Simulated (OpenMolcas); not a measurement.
# Fe³⁺: multiconfigurational calculation

- system: Fe³⁺, among 6 point charges of −1.1 e at 1.84 Å, octahedron (Oh), whose field is part of the energies.
- method: state-averaged SS-CASPT2, IPEA shift 0.25, imaginary shift 0.1 hartree, closed shells 3s 3p correlated, active space 5 electrons in the shell 3d, basis ANO-RCC-VDZP, DKH2 scalar Hamiltonian, spin-orbit coupling by RASSI with atomic mean-field integrals (OpenMolcas)

Input:
```
&GATEWAY
Coord
1

Fe 0.0 0.0 0.0
Basis=ANO-RCC-VDZP
Group=XYZ
NoMove
AngMom=0.0 0.0 0.0
AMFI
XField
3 Angstrom 0
1.840000 0.000000 0.000000 -1.100000
0.000000 1.840000 0.000000 -1.100000
0.000000 0.000000 1.840000 -1.100000
&SEWARD
&RASSCF
FileOrb=start.orb
Symmetry=1
Spin=6
nActEl=5 0 0
Inactive=3 6
Ras2=5 0
CIRoot=1 1 1
SDav=1
CIMx=300
Iter=120 100
PrWF=0.3
OrbListing=Nothing
MaxOrb=0
>>> COPY $Project.JobIph JOB001
&RASSCF
FileOrb=start.orb
Symmetry=1
Spin=4
nActEl=5 0 0
Inactive=3 6
Ras2=5 0
CIRoot=24 24 1
SDav=24
CIMx=300
Iter=120 100
PrWF=0.3
OrbListing=Nothing
MaxOrb=0
>>> COPY $Project.JobIph JOB002
&RASSCF
FileOrb=start.orb
Symmetry=1
Spin=2
nActEl=5 0 0
Inactive=3 6
Ras2=5 0
CIRoot=75 75 1
SDav=75
CIMx=300
Iter=120 100
PrWF=0.3
OrbListing=Nothing
MaxOrb=0
>>> COPY $Project.JobIph JOB003
&RASSI
NrOfJobIphs=3 1 24 75
1
1 2 3 4 5 6 7 8 9 10 11 12 13 14 15 16 17 18 19 20 21 22 23 24
1 2 3 4 5 6 7 8 9 10 11 12 13 14 15 16 17 18 19 20 21 22 23 24 25 26 27
28 29 30 31 32 33 34 35 36 37 38 39 40 41 42 43 44 45 46 47 48 49 50 51
52 53 54 55 56 57 58 59 60 61 62 63 64 65 66 67 68 69 70 71 72 73 74 75
IphNames
JOB001
JOB002
JOB003
EJob
SpinOrbit
DIPRint=1.0
SOCoupling=1000.0
Subsets=2
Property=9
'ANGMOM' 1 'ANGMOM' 2 'ANGMOM' 3 'MLTPL  1' 1 'MLTPL  1' 2 'MLTPL  1' 3
'AMFI' 1 'AMFI' 2 'AMFI' 3
SOProperty=3
'ANGMOM' 1 'ANGMOM' 2 'ANGMOM' 3
>>> COPY JOB001 $Project.JobIph
&CASPT2
Multistate=1 1
Frozen=2 3
IPEA=0.25
Imaginary=0.1
MaxIter=60
WThr=0.0 0.3 0.05
PrWF=0.5
NoMix
>>> COPY JOB002 $Project.JobIph
&CASPT2
Multistate=24 1 2 3 4 5 6 7 8 9 10 11 12 13 14 15 16 17 18 19 20 21 22
23 24
NoMult
Frozen=2 3
IPEA=0.25
Imaginary=0.1
MaxIter=60
WThr=0.0 0.3 0.05
PrWF=0.5
NoMix
>>> COPY JOB003 $Project.JobIph
&CASPT2
Multistate=75 1 2 3 4 5 6 7 8 9 10 11 12 13 14 15 16 17 18 19 20 21 22
23 24 25 26 27 28 29 30 31 32 33 34 35 36 37 38 39 40 41 42 43 44 45 46
47 48 49 50 51 52 53 54 55 56 57 58 59 60 61 62 63 64 65 66 67 68 69 70
71 72 73 74 75
NoMult
Frozen=2 3
IPEA=0.25
Imaginary=0.1
MaxIter=60
WThr=0.0 0.3 0.05
PrWF=0.5
NoMix
```

The file start.orb holds starting orbitals from an earlier step. A driver script formed the levels outside the program, from RASSI's spin-orbit matrix and the CASPT2 energies (for multi-state variants, the effective Hamiltonian), averaged over the components of each term or state. The log and the time are those of the CASPT2 step.

Launched with:
```bash
OMP_NUM_THREADS=1 MOLCAS_MEM=1689 MOLCAS_PROJECT=a pymolcas a.inp > a.log  # once for each step of the input, in one work folder
```

Log (extracts):
```
--- CASPT2 ---
Orbital specifications:
      -----------------------

      Symmetry species                           1   2
                                                ag  au
      Frozen orbitals                            2   3
      Inactive orbitals                          1   3
      Active orbitals                            5   0
      Secondary orbitals                         7  13
      Deleted orbitals                           0   0
      Number of basis functions                 15  19
Type of calculation                        SS-CASPT2
      Fock operator                              state-specific
      IPEA shift                                 0.25
      Real shift                                 0.00
      Imaginary shift                            0.10
      The input orbitals will be transformed to quasi-canonical
Reference energy:       -1275.1741317124
      E2 (Non-variational):      -0.2633865095
      Shift correction:          -0.0000737035
      E2 (Variational):          -0.2634602129
      Total energy:           -1275.4375919253
      Residual norm:              0.0000000535
      Reference weight:           0.96131
      Contributions to the CASPT2 correlation energy
      Active & Virtual Only:         -0.0518404872
      One Inactive Excited:          -0.1357706340
      Two Inactive Excited:          -0.0757753883
::    CASPT2 Root  1     Total energy:  -1275.43759193
--- CASPT2 ---
Orbital specifications:
      -----------------------

      Symmetry species                           1   2
                                                ag  au
      Frozen orbitals                            2   3
      Inactive orbitals                          1   3
      Active orbitals                            5   0
      Secondary orbitals                         7  13
      Deleted orbitals                           0   0
      Number of basis functions                 15  19
Type of calculation                        SS-CASPT2
      Fock operator                              state-specific
      IPEA shift                                 0.25
      Real shift                                 0.00
      Imaginary shift                            0.10
      The input orbitals will be transformed to quasi-canonical
Reference energy:       -1275.0086372667
      E2 (Non-variational):      -0.2760158917
      Shift correction:          -0.0000864595
      E2 (Variational):          -0.2761023512
      Total energy:           -1275.2847396179
      Residual norm:              0.0000005540
      Reference weight:           0.95830
      Contributions to the CASPT2 correlation energy
      Active & Virtual Only:         -0.0567045677
      One Inactive Excited:          -0.1422680114
      Two Inactive Excited:          -0.0770433126
Reference energy:       -1275.0086372667
      E2 (Non-variational):      -0.2755373509
      Shift correction:          -0.0000865056
      E2 (Variational):          -0.2756238565
      Total energy:           -1275.2842611232
      Residual norm:              0.0000005989
      Reference weight:           0.95843
      Contributions to the CASPT2 correlation energy
      Active & Virtual Only:         -0.0565659209
      One Inactive Excited:          -0.1420027602
      Two Inactive Excited:          -0.0769686698
::    CASPT2 Root  1     Total energy:  -1275.28473962
::    CASPT2 Root  2     Total energy:  -1275.28426112
::    CASPT2 Root  3     Total energy:  -1275.28429432
::    CASPT2 Root  4     Total energy:  -1275.28074958
::    CASPT2 Root  5     Total energy:  -1275.28081669
::    CASPT2 Root  6     Total energy:  -1275.28081851
::    CASPT2 Root  7     Total energy:  -1275.27951409
::    CASPT2 Root  8     Total energy:  -1275.27935532
::    CASPT2 Root  9     Total energy:  -1275.27837342
::    CASPT2 Root 10     Total energy:  -1275.25612269
::    CASPT2 Root 11     Total energy:  -1275.25518058
::    CASPT2 Root 12     Total energy:  -1275.25587618
::    CASPT2 Root 13     Total energy:  -1275.25012214
::    CASPT2 Root 14     Total energy:  -1275.25010808
::    CASPT2 Root 15     Total energy:  -1275.25003386
::    CASPT2 Root 16     Total energy:  -1275.24754879
::    CASPT2 Root 17     Total energy:  -1275.24752625
::    CASPT2 Root 18     Total energy:  -1275.18094016
::    CASPT2 Root 19     Total energy:  -1275.18109823
::    CASPT2 Root 20     Total energy:  -1275.18089444
::    CASPT2 Root 21     Total energy:  -1275.17561060
::    CASPT2 Root 22     Total energy:  -1275.17559835
::    CASPT2 Root 23     Total energy:  -1275.17584738
::    CASPT2 Root 24     Total energy:  -1275.17648983
--- CASPT2 ---
Orbital specifications:
      -----------------------

      Symmetry species                           1   2
                                                ag  au
      Frozen orbitals                            2   3
      Inactive orbitals                          1   3
      Active orbitals                            5   0
      Secondary orbitals                         7  13
      Deleted orbitals                           0   0
      Number of basis functions                 15  19
Type of calculation                        SS-CASPT2
      Fock operator                              state-specific
      IPEA shift                                 0.25
      Real shift                                 0.00
      Imaginary shift                            0.10
      The input orbitals will be transformed to quasi-canonical
Reference energy:       -1274.9375402630
      E2 (Non-variational):      -0.2752937303
      Shift correction:          -0.0000901172
      E2 (Variational):          -0.2753838475
      Total energy:           -1275.2129241105
      Residual norm:              0.0000002932
      Reference weight:           0.95820
      Contributions to the CASPT2 correlation energy
      Active & Virtual Only:         -0.0545278452
      One Inactive Excited:          -0.1507441478
      Two Inactive Excited:          -0.0700217373
Reference energy:       -1274.9375402630
      E2 (Non-variational):      -0.2752679921
      Shift correction:          -0.0000901774
      E2 (Variational):          -0.2753581695
      Total energy:           -1275.2128984324
      Residual norm:              0.0000002946
      Reference weight:           0.95820
      Contributions to the CASPT2 correlation energy
      Active & Virtual Only:         -0.0545131730
      One Inactive Excited:          -0.1507338296
      Two Inactive Excited:          -0.0700209895
::    CASPT2 Root  1     Total energy:  -1275.21292411
::    CASPT2 Root  2     Total energy:  -1275.21289843
::    CASPT2 Root  3     Total energy:  -1275.21289489
::    CASPT2 Root  4     Total energy:  -1275.21151364
::    CASPT2 Root  5     Total energy:  -1275.20984047
::    CASPT2 Root  6     Total energy:  -1275.20981457
::    CASPT2 Root  7     Total energy:  -1275.20954509
::    CASPT2 Root  8     Total energy:  -1275.21091129
::    CASPT2 Root  9     Total energy:  -1275.20940779
::    CASPT2 Root 10     Total energy:  -1275.20940753
::    CASPT2 Root 11     Total energy:  -1275.20794523
::    CASPT2 Root 12     Total energy:  -1275.20802075
::    CASPT2 Root 13     Total energy:  -1275.20600624
::    CASPT2 Root 14     Total energy:  -1275.20047400
::    CASPT2 Root 15     Total energy:  -1275.20001258
::    CASPT2 Root 16     Total energy:  -1275.20001046
::    CASPT2 Root 17     Total energy:  -1275.19532960
::    CASPT2 Root 18     Total energy:  -1275.19524007
::    CASPT2 Root 19     Total energy:  -1275.18755884
::    CASPT2 Root 20     Total energy:  -1275.18757465
::    CASPT2 Root 21     Total energy:  -1275.18739033
::    CASPT2 Root 22     Total energy:  -1275.18113822
::    CASPT2 Root 23     Total energy:  -1275.17921983
::    CASPT2 Root 24     Total energy:  -1275.17996317
::    CASPT2 Root 25     Total energy:  -1275.17991110
::    CASPT2 Root 26     Total energy:  -1275.16420613
::    CASPT2 Root 27     Total energy:  -1275.16407701
::    CASPT2 Root 28     Total energy:  -1275.16407428
::    CASPT2 Root 29     Total energy:  -1275.16165132
::    CASPT2 Root 30     Total energy:  -1275.16186307
```

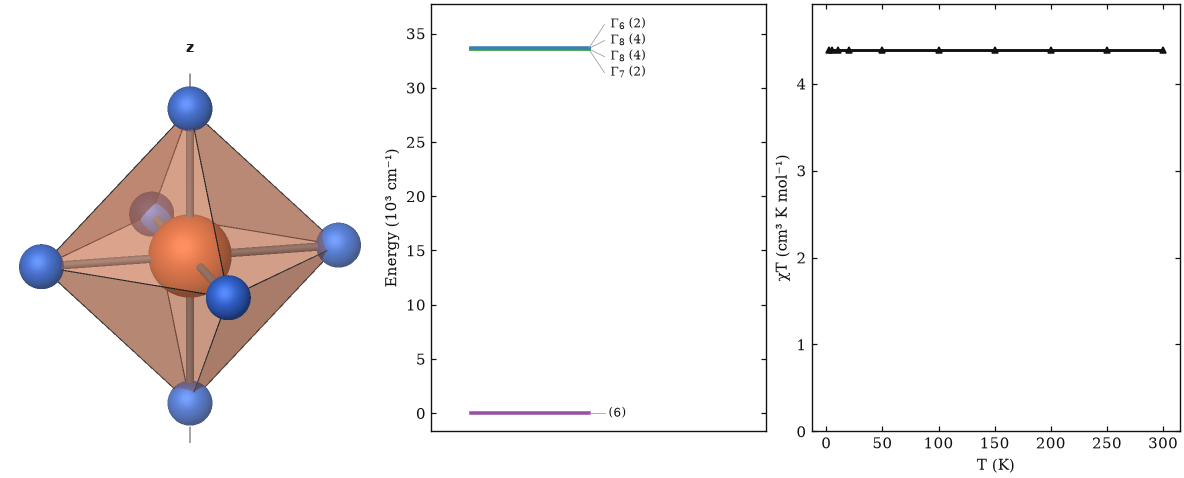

Figure 1. Fe³⁺ (3d⁵) among 6 point charges of −1.1 e at 1.84 Å, arranged as: octahedron (Oh), with its levels and susceptibility. Labels give the representation in O, Td, D4 or D3 as the site allows (double group for half-integer spin) where it could be assigned and, in brackets, the degeneracy; spin-free states, where drawn, share the zero of the spin-orbit levels. Powder susceptibility by Van Vleck's formula. The ground level is 6-fold degenerate, 100 % from states of spin multiplicity 6. The next level lies at 33,600 cm⁻¹ (Γ₇). χT is 4.39 cm³ K mol⁻¹ at 2 K and 4.39 at 300 K, an effective moment of 5.92 μB.

Key numbers:

| quantity | value |
| --- | --- |
| outcome | converged; degenerate states are split by up to 330 cm⁻¹ |
| energy of the lowest spin-free term | −1275.43759 hartree |
| energy of the lowest spin-orbit level | −1275.43774 hartree |
| CASPT2 correlation energy | −0.2635 hartree |
| largest spread among components of a term | 330.0 cm⁻¹ |
| lowest reference weight | 0.950 |
| hardware | 1 CPU thread, shared host |
| wall time | 5.3 s |

Remarks:

The components of ²T2, which symmetry makes degenerate, are split by 330 cm⁻¹ in CASPT2, and those of 9 more by over 50 cm⁻¹. This is an artefact; the levels of such states rest on averages and are uncertain by about as much. Limits: point charges lack covalency, field too small at true ligand charges; small active space favours high spin, ground spin may be wrong.
